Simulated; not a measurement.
# Energy along a hop: V_H in MgH₂

An H vacancy in MgH₂ (Pbcn), in a supercell of 48 atoms with charge +1. A path for an H atom between two relaxed sites was found by the nudged elastic band method with three images, the highest of which climbs to the saddle (PBEsol). Points are images; the line only guides the eye.

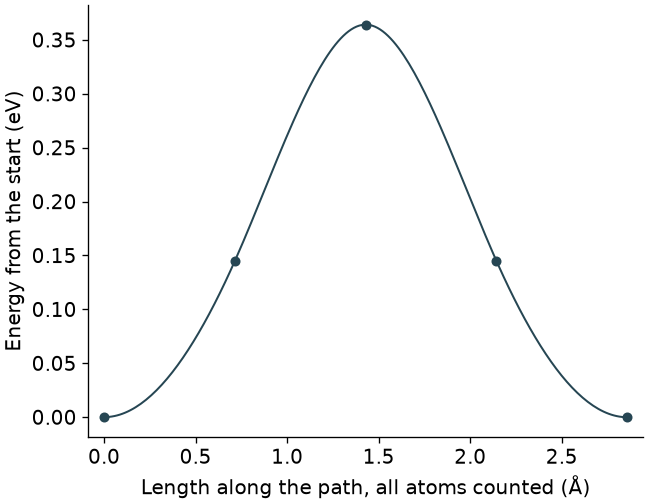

The barrier is 0.36 eV, the same both ways to within 0.01 eV. At the highest image the moving H atom is 2.02 Å from its nearest neighbour, a Mg atom, against 1.91 Å at the start. With an assumed attempt frequency of 10¹³ per second, that means about 2.1 × 10⁹ hops per second at 500 K. No image-charge correction is applied; it largely cancels along a path at fixed charge. Whether MgH₂ takes this structure at room conditions isn't tested here.

Values given without a source come from calculations.

Measured cost: 5.9 s on 1 × NVIDIA GB200 (shared by up to 2 runs) with 32 threads of Arm Neoverse V2, shared host (nudged elastic band, PBEsol, Mg16H31, 47 atoms, charge +1, k-mesh 2×2×2, cutoff 420 eV).
